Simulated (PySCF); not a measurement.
## Run report: C$_{2}$H$_{5}$Si, energy and gradient calculation

C$_{2}$H$_{5}$Si, multiplicity 2, computed with B3LYP/6-31G*, UKS (PySCF 2.14.0).

The geometry comes from this level: PBE0-D4/def2-TZVP.

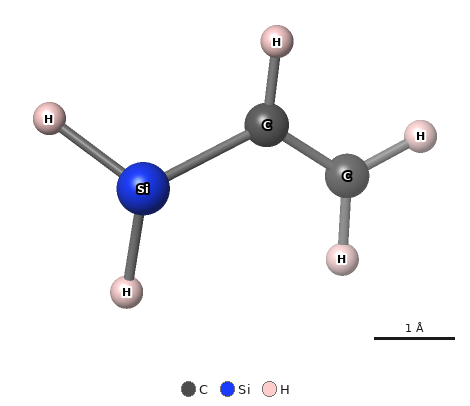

The input geometry (ball-and-stick view, seen at a tilt). Bond lengths as drawn: C–C 1.34 Å, C–H 1.09 Å, C–Si 1.84 Å and H–Si 1.49 Å.

### Results in brief

- outcome: converged
- total energy: −368.633104 hartree
- basis functions: 56
- largest force: 0.436 eV/Å
- ⟨S²⟩: 0.760
- dipole moment: 0.80 D
- hardware: 1 thread of Arm Neoverse V2, 24 GiB of memory available, shared host
- wall time: 23 s
- peak memory: 0.59 GiB

### Remarks

Also noted for this run: the logged alpha LUMO, the gap or both are in doubt.

### The input (input.py)
```python
from pyscf import gto, dft

system = gto.Mole()
system.atom = '''
C     -0.772142     1.757823    -1.658991
C     -0.675955     0.659325     0.617185
Si     1.675053    -1.726265     1.526143
H      0.503045     1.218684    -3.174551
H     -2.133501     3.228408    -2.100809
H     -1.996874     1.302399     2.058290
H      2.894116    -2.917926    -0.708836
H      0.680301    -3.630542     3.336123
'''
system.verbose = 4
system.basis = '6-31g*'
system.max_memory = 1860
system.charge = 0
system.spin = 1
system.unit = 'bohr'
system.build()

myscf = dft.UKS(system)
myscf.xc = 'b3lyp'
myscf.grids.level = 5
myscf.conv_tol = 1e-10
myscf.kernel()
if not myscf.converged:
    myscf = myscf.newton().run(myscf.mo_coeff, myscf.mo_occ)

etot = myscf.e_tot
print('E = %.10f Eh' % etot)
grad = myscf.nuc_grad_method().kernel()
dip = myscf.dip_moment()
pop, q = myscf.mulliken_pop()
```

Command:
```bash
OMP_NUM_THREADS=1 python input.py
```

### The program's output
```
PySCF version 2.14.0

[INPUT] num. atoms = 8
[INPUT] num. electrons = 31
[INPUT] charge = 0
[INPUT] spin (= nelec alpha-beta = 2S) = 1
[INPUT] symmetry False subgroup None
[INPUT] Mole.unit = bohr
[INPUT] Symbol           X                Y                Z      unit          X                Y                Z       unit  Magmom
[INPUT]  1 C     -0.408599949994   0.930199872431  -0.877900230321 AA   -0.772142000000   1.757823000000  -1.658991000000 Bohr   0.0
[INPUT]  2 C     -0.357699981607   0.348899764590   0.326600236922 AA   -0.675955000000   0.659325000000   0.617185000000 Bohr   0.0
[INPUT]  3 Si     0.886399874683  -0.913500098009   0.807600096205 AA    1.675053000000  -1.726265000000   1.526143000000 Bohr   0.0
[INPUT]  4 H      0.266199950067   0.644899800113  -1.679900044103 AA    0.503045000000   1.218684000000  -3.174551000000 Bohr   0.0
[INPUT]  5 H     -1.129000108675   1.708399941152  -1.111700247296 AA   -2.133501000000   3.228408000000  -2.100809000000 Bohr   0.0
[INPUT]  6 H     -1.056700213879   0.689199870325   1.089200161465 AA   -1.996874000000   1.302399000000   2.058290000000 Bohr   0.0
[INPUT]  7 H      1.531500232959  -1.544099942351  -0.375099857480 AA    2.894116000000  -2.917926000000  -0.708836000000 Bohr   0.0
[INPUT]  8 H      0.359999785766  -1.921200089688   1.765400264426 AA    0.680301000000  -3.630542000000   3.336123000000 Bohr   0.0

nuclear repulsion = 90.643207740961
number of shells = 30
number of NR pGTOs = 125
number of NR cGTOs = 56
basis = 6-31g*
ecp = {}

******** <class 'pyscf.dft.uks.UKS'> ********
method = UKS
initial guess = minao
damping factor = 0
level_shift factor = 0
DIIS = <class 'pyscf.scf.diis.CDIIS'>
diis_start_cycle = 1
diis_space = 8
diis_damp = 0
SCF conv_tol = 1e-10
SCF conv_tol_grad = None
SCF max_cycles = 50
direct_scf = True
direct_scf_tol = 1e-13
number electrons alpha = 16  beta = 15
XC library pyscf.dft.libxc version 7.0.0
    S. Lehtola, C. Steigemann, M. J.T. Oliveira, and M. A.L. Marques.,  SoftwareX 7, 1–5 (2018)
XC functionals = b3lyp
    P. J. Stephens, F. J. Devlin, C. F. Chabalowski, and M. J. Frisch.,  J. Phys. Chem. 98, 11623 (1994)
radial grids:
    Treutler-Ahlrichs [JCP 102, 346 (1995); DOI:10.1063/1.469408] (M4) radial grids

becke partition: Becke, JCP 88, 2547 (1988); DOI:10.1063/1.454033
pruning grids: <function nwchem_prune>
grids dens level: 5
symmetrized grids: False
atomic radii adjust function: <function treutler_atomic_radii_adjust>
small_rho_cutoff = 0
Set gradient conv threshold to 1e-05
tot grids = 247208
init E= -368.676433146318
  alpha nocc = 16  HOMO = -0.170441070087987  LUMO = -0.0706230463907422
  beta  nocc = 15  HOMO = -0.335658785489651  LUMO = -0.170441070087988

WARN: HOMO -0.170441070087987 >= LUMO -0.170441070087988

cycle= 1 E= -368.589920089499  delta_E= 0.0865  |g|= 0.258  |ddm|= 1.76
  alpha nocc = 16  HOMO = -0.165586411062178  LUMO = 0.0546767672206951
  beta  nocc = 15  HOMO = -0.202856117526276  LUMO = -0.0941075896733903
  HOMO = -0.165586411062  LUMO = -0.0941075896734  gap/eV = 1.94504
cycle= 2 E= -368.542425347032  delta_E= 0.0475  |g|= 0.372  |ddm|= 0.671
  alpha nocc = 16  HOMO = -0.186740951329926  LUMO = 0.0147092757745466
  beta  nocc = 15  HOMO = -0.281608280461337  LUMO = -0.0960837557819332
  HOMO = -0.18674095133  LUMO = -0.0960837557819  gap/eV = 2.46691
cycle= 3 E= -368.632456527703  delta_E= -0.09  |g|= 0.0215  |ddm|= 0.427
  alpha nocc = 16  HOMO = -0.195173536547104  LUMO = 0.014508734680986
  beta  nocc = 15  HOMO = -0.283538220490551  LUMO = -0.0964746150942668
  HOMO = -0.195173536547  LUMO = -0.0964746150943  gap/eV = 2.68573
cycle= 4 E= -368.632724720472  delta_E= -0.000268  |g|= 0.0239  |ddm|= 0.0655
  alpha nocc = 16  HOMO = -0.194647988985019  LUMO = 0.0146355898947133
  beta  nocc = 15  HOMO = -0.283253606515295  LUMO = -0.0941981629569284
  HOMO = -0.194647988985  LUMO = -0.0941981629569  gap/eV = 2.73338
cycle= 5 E= -368.633069500332  delta_E= -0.000345  |g|= 0.00552  |ddm|= 0.0242
  alpha nocc = 16  HOMO = -0.194165529390071  LUMO = 0.0146557836313868
  beta  nocc = 15  HOMO = -0.283770085083784  LUMO = -0.0925205267639524
  HOMO = -0.19416552939  LUMO = -0.092520526764  gap/eV = 2.76590
cycle= 6 E= -368.633098666209  delta_E= -2.92e-05  |g|= 0.0014  |ddm|= 0.00956
  alpha nocc = 16  HOMO = -0.194647972982278  LUMO = 0.0144621980971693
  beta  nocc = 15  HOMO = -0.284101734414151  LUMO = -0.0924334830781066
  HOMO = -0.194647972982  LUMO = -0.0924334830781  gap/eV = 2.78140
cycle= 7 E= -368.633102652378  delta_E= -3.99e-06  |g|= 0.000509  |ddm|= 0.00433
  alpha nocc = 16  HOMO = -0.194615801859112  LUMO = 0.0145339776582278
  beta  nocc = 15  HOMO = -0.284013691300032  LUMO = -0.092349000000806
  HOMO = -0.194615801859  LUMO = -0.0923490000008  gap/eV = 2.78282
cycle= 8 E= -368.633103222891  delta_E= -5.71e-07  |g|= 0.000222  |ddm|= 0.00123
  alpha nocc = 16  HOMO = -0.194652942667824  LUMO = 0.0145307798680174
  beta  nocc = 15  HOMO = -0.284028551425583  LUMO = -0.0923710628333474
  HOMO = -0.194652942668  LUMO = -0.0923710628333  gap/eV = 2.78323
cycle= 9 E= -368.633103484404  delta_E= -2.62e-07  |g|= 9.82e-05  |ddm|= 0.00116
  alpha nocc = 16  HOMO = -0.194641952912442  LUMO = 0.0145399803793329
  beta  nocc = 15  HOMO = -0.284028517002221  LUMO = -0.0923543869489087
  HOMO = -0.194641952912  LUMO = -0.0923543869489  gap/eV = 2.78339
cycle= 10 E= -368.63310352354  delta_E= -3.91e-08  |g|= 3.8e-05  |ddm|= 0.000484
  alpha nocc = 16  HOMO = -0.194648274428899  LUMO = 0.01453949734438
  beta  nocc = 15  HOMO = -0.284030371152771  LUMO = -0.0923579069555536
  HOMO = -0.194648274429  LUMO = -0.0923579069556  gap/eV = 2.78346
cycle= 11 E= -368.633103528956  delta_E= -5.42e-09  |g|= 1.32e-05  |ddm|= 0.000208
  alpha nocc = 16  HOMO = -0.194648058395011  LUMO = 0.0145427410097607
  beta  nocc = 15  HOMO = -0.28402668893319  LUMO = -0.0923559378324956
  HOMO = -0.194648058395  LUMO = -0.0923559378325  gap/eV = 2.78351
cycle= 12 E= -368.633103529083  delta_E= -1.26e-10  |g|= 9.42e-06  |ddm|= 2.47e-05
  alpha nocc = 16  HOMO = -0.194648353431  LUMO = 0.0145414103994672
  beta  nocc = 15  HOMO = -0.284028825934354  LUMO = -0.0923558419367407
  HOMO = -0.194648353431  LUMO = -0.0923558419367  gap/eV = 2.78352
cycle= 13 E= -368.633103529161  delta_E= -7.85e-11  |g|= 1.55e-06  |ddm|= 1.89e-05
  alpha nocc = 16  HOMO = -0.194648424528552  LUMO = 0.0145417784207944
  beta  nocc = 15  HOMO = -0.284028484523077  LUMO = -0.0923558343911193
  HOMO = -0.194648424529  LUMO = -0.0923558343911  gap/eV = 2.78352
```

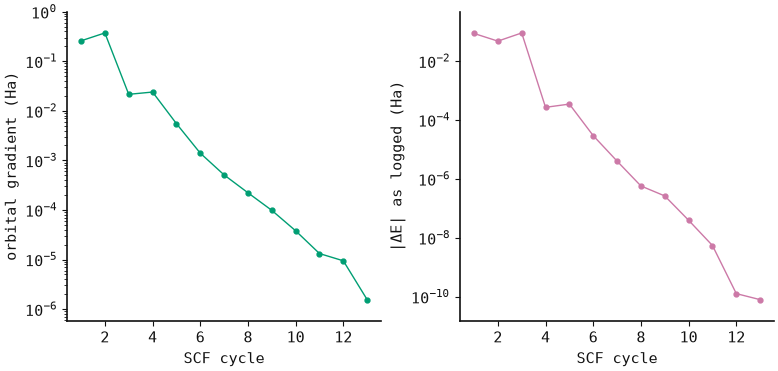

Convergence of the self-consistent field: orbital gradient and size of the energy change against the SCF cycle. The residual falls almost steadily, with no more than small rises.

```
Extra cycle  E= -368.633103529159  delta_E= 2.16e-12  |g|= 2.06e-06  |ddm|= 3.97e-06
converged SCF energy = -368.633103529159  <S^2> = 0.7603122  2S+1 = 2.0102858
E = -368.6331035292 Eh

******** <class 'pyscf.grad.uks.Gradients'> for <class 'pyscf.dft.uks.UKS'> ********
unit = Eh/Bohr
grid_response = False
--------------- UKS gradients ---------------
         x                y                z
0 C     0.0006781899    -0.0039777608     0.0074513991
1 C     0.0014811048     0.0025900923    -0.0069754877
2 Si    -0.0039213643     0.0017356030    -0.0026730734
3 H    -0.0006631328    -0.0002840249     0.0017370209
4 H     0.0010971673    -0.0014412880     0.0012210805
5 H     0.0011181855    -0.0007734927    -0.0012065365
6 H    -0.0001234861     0.0009529370     0.0007407411
7 H     0.0003336396     0.0011975511    -0.0002932833
----------------------------------------------
Dipole moment(X, Y, Z, Debye): -0.49864,  0.54424, -0.32070
 ** Mulliken pop       alpha | beta **
pop of  0 C 1s        0.99825 | 0.99822
pop of  0 C 2s        0.34923 | 0.34319
pop of  0 C 3s        0.29675 | 0.28024
pop of  0 C 2px       0.35189 | 0.29967
pop of  0 C 2py       0.35694 | 0.28575
pop of  0 C 2pz       0.37855 | 0.36620
pop of  0 C 3px       0.20110 | 0.15761
pop of  0 C 3py       0.19828 | 0.15468
pop of  0 C 3pz       0.13202 | 0.12149
pop of  0 C 3dxy      0.00283 | 0.00320
pop of  0 C 3dyz      0.00306 | 0.00321
pop of  0 C 3dz^2     0.00385 | 0.00403
pop of  0 C 3dxz      0.00496 | 0.00511
pop of  0 C 3dx2-y2    0.00085 | 0.00090
pop of  1 C 1s        0.99829 | 0.99829
pop of  1 C 2s        0.34387 | 0.34508
pop of  1 C 3s        0.28151 | 0.29118
pop of  1 C 2px       0.31270 | 0.33013
pop of  1 C 2py       0.32017 | 0.34470
pop of  1 C 2pz       0.36447 | 0.37196
pop of  1 C 3px       0.15058 | 0.17857
pop of  1 C 3py       0.15823 | 0.18181
pop of  1 C 3pz       0.11367 | 0.12759
pop of  1 C 3dxy      0.00157 | 0.00136
pop of  1 C 3dyz      0.00317 | 0.00297
pop of  1 C 3dz^2     0.00321 | 0.00256
pop of  1 C 3dxz      0.00514 | 0.00410
pop of  1 C 3dx2-y2    0.00159 | 0.00054
pop of  2 Si 1s        0.99985 | 0.99984
pop of  2 Si 2s        0.99835 | 0.99784
pop of  2 Si 3s        0.54681 | 0.48109
pop of  2 Si 4s        0.19525 | 0.11231
pop of  2 Si 2px       0.99450 | 0.99266
pop of  2 Si 2py       0.99411 | 0.99329
pop of  2 Si 2pz       0.99413 | 0.99328
pop of  2 Si 3px       0.41331 | 0.17965
pop of  2 Si 3py       0.36388 | 0.25425
pop of  2 Si 3pz       0.37380 | 0.26023
pop of  2 Si 4px       0.16684 | 0.03772
pop of  2 Si 4py       0.11343 | 0.04164
pop of  2 Si 4pz       0.12197 | 0.05240
pop of  2 Si 3dxy      0.01590 | 0.01642
pop of  2 Si 3dyz      0.01926 | 0.01999
pop of  2 Si 3dz^2     0.00710 | 0.00755
pop of  2 Si 3dxz      0.01211 | 0.01244
pop of  2 Si 3dx2-y2    0.00570 | 0.00642
pop of  3 H 1s        0.26298 | 0.26714
pop of  3 H 2s        0.15575 | 0.16340
pop of  4 H 1s        0.26280 | 0.26669
pop of  4 H 2s        0.15749 | 0.16437
pop of  5 H 1s        0.26407 | 0.26261
pop of  5 H 2s        0.16123 | 0.15835
pop of  6 H 1s        0.25558 | 0.24892
pop of  6 H 2s        0.27588 | 0.27924
pop of  7 H 1s        0.25510 | 0.24854
pop of  7 H 2s        0.27612 | 0.27741
In total            16.00000 | 15.00000
 ** Mulliken atomic charges   ( Nelec_alpha | Nelec_beta ) **
charge of  0C =     -0.30205  (     3.27855      3.02350 )
charge of  1C =     -0.23899  (     3.05816      3.18083 )
charge of  2Si =      0.20471  (     7.33628      6.45901 )
charge of  3H =      0.15073  (     0.41873      0.43054 )
charge of  4H =      0.14866  (     0.42029      0.43105 )
charge of  5H =      0.15373  (     0.42531      0.42096 )
charge of  6H =     -0.05962  (     0.53146      0.52816 )
charge of  7H =     -0.05717  (     0.53123      0.52595 )
```
